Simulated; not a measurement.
# S on the N site in Si₃N₄: how the atoms around it move

S on the N site in Si₃N₄, a crystal with space group P6₃/m: neutral, in a supercell of 126 atoms whose total spin moment was set to 1 μB. The atoms were relaxed with PBEsol.

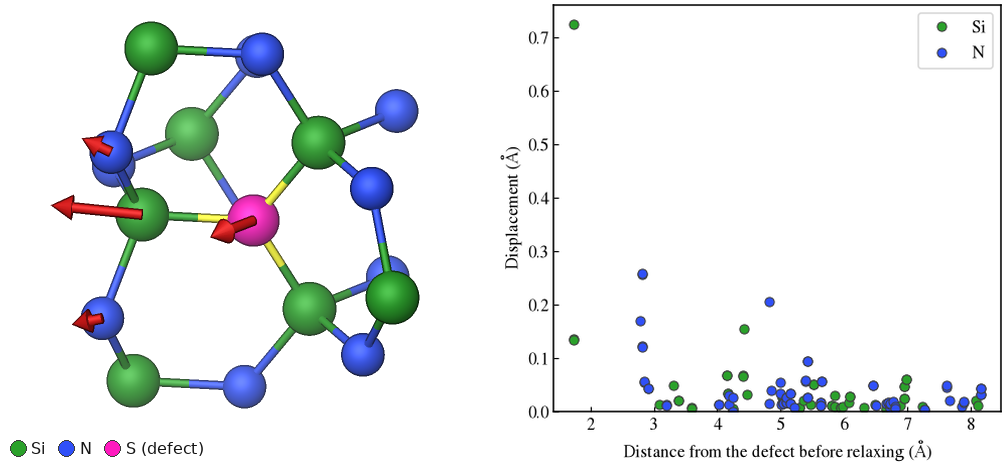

Left: the surroundings of the defect before relaxing, with arrows 2 times as long as the displacements. Right: how far each other atom moves.

The nearest neighbours of the S atom are three Si. Their distance from it grows from 1.74 to 2.10 Å on average. They don't all do so alike: afterwards they lie between 2.06 and 2.17 Å away. S itself leaves the site's centre by 0.47 Å. The largest displacement of another atom is 0.73 Å; beyond 4.4 Å, half the shortest distance between a defect and its periodic image, no atom moves by more than 0.21 Å.

The run (relaxation of atoms, PBEsol, spin-polarised, Si54SN71, 126 atoms, k-mesh 1×1×1, cutoff 420 eV) took 5.3 min on 8 threads of Arm Neoverse V2, shared host.
